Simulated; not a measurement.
# SrTiO3 (I4/mcm): a sound gap and some common mistakes, part 2 of 2

How do typical input mistakes show in the output? The test case is SrTiO3 (I4/mcm).

DFT, PBE, plane waves, PAW.

So far. Step 2 (The sound run: PBE bands): The gap is direct, at Γ. The pressure of 5 GPa says that this functional would expand the cell; it is kept.

## (6) Faulty input 4

input.yaml reads:

```yaml
crystal:
  lattice:
    - [-5.2071402686, 5.2071402686, 7.3661523378]
    - [5.2071402686, -5.2071402686, 7.3661523378]
    - [5.2071402686, 5.2071402686, -7.3661523378]
  atoms:
    - { symbol: Sr, position: [0.75, 0.25, 0.5] }
    - { symbol: Sr, position: [0.25, 0.75, 0.5] }
    - { symbol: Ti, position: [0.0, 0.0, 0.0] }
    - { symbol: Ti, position: [0.5, 0.5, 0.0] }
    - { symbol: O, position: [0.25, 0.25, 0.0] }
    - { symbol: O, position: [0.75, 0.75, 0.0] }
    - { symbol: O, position: [0.7451, 0.2451, 0.9902] }
    - { symbol: O, position: [0.2451, 0.2549, 0.5] }
    - { symbol: O, position: [0.2549, 0.7549, 0.0098] }
    - { symbol: O, position: [0.7549, 0.7451, 0.5] }
kpoints:
  mp_grid: { grid: [2, 2, 2] }
hamiltonian:
  xc: pbe
scf:
  occupations: { method: fermi_dirac, width: 0.1 }
  n_extra_bands: 7
  max_iter: 50
output:
  eigenvalues: true
  forces: true
  stress: true
  write_density: true
  write_potential: true
  elf: true
  volumetric_format: npy
```

Command:

```sh
> dft run input.yaml --threads 3 --pin off --max-ram 92160MiB --backend cuda --events-out ev --progress --plain --runs-dir out --devices 1 --max-vram 13GiB
```

Numbers of over 12 decimals in the logs are rounded to 6 here.

What it wrote:

```text
scf.n_extra_bands = 7 over 40 filled bands (N_el = 80.0): the run solves 47 bands
GPUs: using 1 of 1 available (devices: 1).
Engine: dft, x86_64-unknown-linux-gnu
Pseudopotentials: kind: paw
Pseudopotential: Sr, paw, valence charge 10, recommended cutoff 420 eV (normal), Sr.paw
Pseudopotential: Ti, paw, valence charge 12, recommended cutoff 420 eV (normal), Ti.paw
Pseudopotential: O, paw, valence charge 6, recommended cutoff 420 eV (normal), O.paw
Functional definition: PBE
  parameter kappa = 0.804
  parameter beta = 0.066725
  exchange = pbe_x(kappa = kappa, mu = beta*pi^2/3)
  correlation = pbe_c(beta = beta)
concurrent solve slots: 2 of 3 are kept, ahead of what memory takes: no pass of the eigensolver takes more rounds on 2
device memory: the entry about to start is reckoned to put 4.7 GiB on a device that reports 25.1 GiB free (of which the cap on the GPU budget leaves the run 13.0 GiB)
GPU FFT provider: cuFFT
GPU libraries: cuBLAS 13.8.2, cuFFT 12.4.0, cuSOLVER 12.3.4
Crystal: 10 atoms, lattice volume = 798.913 Å³
Basis set: ecut = 420 eV, 15593 PW (Γ), exchange–correlation on 144×144×144 points (8 copies of the dense FFT grid, shifted against one another)
Bands: 47, of which v1, the nominal top of the filled ones, is band 40 counted from 1 (39 counted from 0)
Symmetry: 16 space group operations
Space group: I4/mcm (ITA 140), of the structure as read, at distance tolerance 9.3e-5 Å
k-points: 4 of 8
Non-local potential: Sr, projectors of the file, l = 0: 3, l = 1: 2, l = 2: 2
Non-local potential: Ti, projectors of the file, l = 0: 3, l = 1: 2, l = 2: 3, l = 3: 1
Non-local potential: O, projectors of the file, l = 0: 2, l = 1: 2, l = 2: 1
PAW form: soft (Blöchl's): semilocal exchange-correlation on the pseudo side does not see the compensation charge
PAW one-centre angular grid: Sr, 110 points (default); XC on 64 Gauss nodes
PAW one-centre angular grid: Ti, 590 points (default); XC on 64 Gauss nodes
PAW one-centre angular grid: O, 110 points (default); XC on 64 Gauss nodes
Initial density: superposition of atomic densities (neutral atoms: chi_scale 0, normalization atom), corrected by the library's trained network
Initial wavefunctions: pseudopotential atomic-orbital guess
GPU buffer pool allocated for 373248 grid points (all kernels)
GPU transforms: local potential and band sums: pruned to the plane-wave sphere, on 72×72×72
Functional: x = pbe(κ = 0.804, μ = 0.219515), c = pbe(β = 0.066725)
SCF iter   1: F=—  HF=-15458.236997 eV  |F-HF|=—  |Δ(HF+E_count)|=         —  Δρ=2.94e-2  dr2=1.69e1  ethr=1.77e-3  ⟨swp⟩=6.2  Hψ=688  notcnv=0
preconditioner: auto → LDOS  [insulator: Δε(μ)=0.244 eV  Ē_g=0.510 eV  σ=0.100 eV  W_gap=0.54  n_scr=64 (ndim 8)  ℏωp=7.9 eV  f_vac=0.359  D(μ)=42.42/eV (n_scr^D=410)  ε∞_Penn≈239.8  β→1.0]
SCF iter   2: F=—  HF=-15460.164332 eV  |F-HF|=—  |Δ(HF+E_count)|=    1.93e0  Δρ=1.36e-1  dr2=5.44e2  ethr=1.77e-3  ⟨swp⟩=16.5  Hψ=2081  notcnv=0  recentre
SCF iter   3: F=—  HF=-15456.900695 eV  |F-HF|=—  |Δ(HF+E_count)|=    3.26e0  Δρ=1.96e-2  dr2=1.16e1  ethr=1.77e-3  ⟨swp⟩=6.5  Hψ=895  notcnv=0
SCF iter   4: F=—  HF=-15456.861047 eV  |F-HF|=—  |Δ(HF+E_count)|=   3.96e-2  Δρ=1.91e-2  dr2=9.78e0  ethr=1.77e-3  ⟨swp⟩=1.0  Hψ=212  notcnv=0
SCF iter   5: F=—  HF=-15455.852781 eV  |F-HF|=—  |Δ(HF+E_count)|=    1.01e0  Δρ=1.72e-2  dr2=7.70e0  ethr=1.77e-3  ⟨swp⟩=1.0  Hψ=204  notcnv=0
SCF iter   6: F=—  HF=-15454.743047 eV  |F-HF|=—  |Δ(HF+E_count)|=    1.11e0  Δρ=1.34e-2  dr2=4.69e0  ethr=1.77e-3  ⟨swp⟩=2.0  Hψ=245  notcnv=0
SCF iter   7: F=—  HF=-15453.800090 eV  |F-HF|=—  |Δ(HF+E_count)|=   9.43e-1  Δρ=1.12e-2  dr2=2.81e0  ethr=1.77e-3  ⟨swp⟩=3.0  Hψ=303  notcnv=0
SCF iter   8: F=—  HF=-15453.547606 eV  |F-HF|=—  |Δ(HF+E_count)|=   2.52e-1  Δρ=8.52e-3  dr2=1.89e0  ethr=1.77e-3  ⟨swp⟩=1.2  Hψ=197  notcnv=0
SCF iter   9: F=—  HF=-15453.329245 eV  |F-HF|=—  |Δ(HF+E_count)|=   2.18e-1  Δρ=6.47e-3  dr2=1.20e0  ethr=1.77e-3  ⟨swp⟩=1.5  Hψ=194  notcnv=0
SCF iter  10: F=—  HF=-15453.229452 eV  |F-HF|=—  |Δ(HF+E_count)|=   9.98e-2  Δρ=5.30e-3  dr2=5.73e-1  ethr=1.50e-3  ⟨swp⟩=1.8  Hψ=218  notcnv=0
[...]
SCF iter  46: F=—  HF=-15453.231760 eV  |F-HF|=—  |Δ(HF+E_count)|=   4.19e-4  Δρ=4.94e-4  dr2=7.21e-4  ethr=3.17e-8  ⟨swp⟩=12.2  Hψ=345  notcnv=1  recentre
SCF iter  47: F=—  HF=-15453.231822 eV  |F-HF|=—  |Δ(HF+E_count)|=   6.14e-5  Δρ=5.72e-4  dr2=9.41e-4  ethr=3.17e-8  ⟨swp⟩=12.2  Hψ=303  notcnv=1
SCF iter  48: F=—  HF=-15453.231922 eV  |F-HF|=—  |Δ(HF+E_count)|=   1.01e-4  Δρ=6.13e-4  dr2=1.09e-3  ethr=3.17e-8  ⟨swp⟩=8.2  Hψ=723  notcnv=0
SCF iter  49: F=—  HF=-15453.231912 eV  |F-HF|=—  |Δ(HF+E_count)|=   1.07e-5  Δρ=6.74e-4  dr2=1.32e-3  ethr=3.17e-8  ⟨swp⟩=1.2  Hψ=453  notcnv=0
SCF iter  50: F=—  HF=-15453.231881 eV  |F-HF|=—  |Δ(HF+E_count)|=   3.09e-5  Δρ=6.84e-4  dr2=1.33e-3  ethr=3.17e-8  ⟨swp⟩=4.5  Hψ=510  notcnv=0
Error: did not converge after 50 iterations: dr2 = 1.33e-3 (threshold 1.00e-7), under the density mixer `msr1`, which `scf.mixing.algorithm: auto` chose by the deck's other keys (type `scf.mixing.algorithm: msr1` to keep it); the highest band holds charge, and too few bands can keep an SCF from converging: raise `scf.n_extra_bands` (try 54 bands in all); raise `scf.max_iter`, which need not help a stalled SCF, or adj [...]
```

It took 23 s on 1 × NVIDIA H100 80GB HBM3 (shared by 6 runs) with 3 threads of AMD EPYC 7R13 (Zen 3), shared host; peak memory 1 GiB.

What is wrong here?

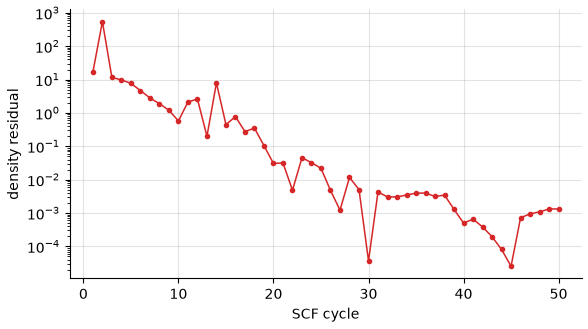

Residual by cycle in this run.

The run stopped without converging, so none of its numbers is a property of the system.

After 50 cycles the residual stands at 0.0013, against 0.0048 at cycle 26 and a least value of 2.5e-5. The cap of 50 cycles in the input ended the loop.

The program's message: “Error: did not converge after 50 iterations: dr2 = 1.33e-3 (threshold 1.00e-7), under the density mixer `msr1`, which `scf.mixing.algorithm: auto` chose by the deck's other keys (type `scf.mixing.algo …”

The fault: lattice typed in bohr. The numbers were read as ångström, so the cell is 1.89 times too long in every direction and the atoms are nearly free.

## (7) Outcome

```
sound run                                : gap 1.90 eV
cutoff far too low                       : converged, gap 0.47 eV
gap read off a coarse mesh, no band path : converged, gap 1.89 eV
gap read at the zone centre alone        : converged, gap 0.56 eV
lattice typed in bohr                    : not converged
```

What this shows: 3 of the 4 faulty inputs ran to the end and printed a gap: a normal exit is no proof of a sound input, and warnings, forces and pressure in the log are worth a look. One did no harm to the gap here: gap read off a coarse mesh, no band path.

[Paths, hosts, dates, memory and timing lines, banners, echoed tables and standing remarks are left out of the program output.]

[Logs are printed without paths, hosts, clocks, repeated set-up lines and the standing remarks that a program may print on its own settings, such as how far it seeks lower states.]

[Runs of the session that timed out or met a known fault of the program may be left out.]

[Cells called generated may have been cut or substituted from an entry of the Crystallography Open Database or the Materials Project.]

[Hosts, paths, dates, database ids (printed as entryN), source tags and the programs' standing remarks are cut or masked in the printed files.]
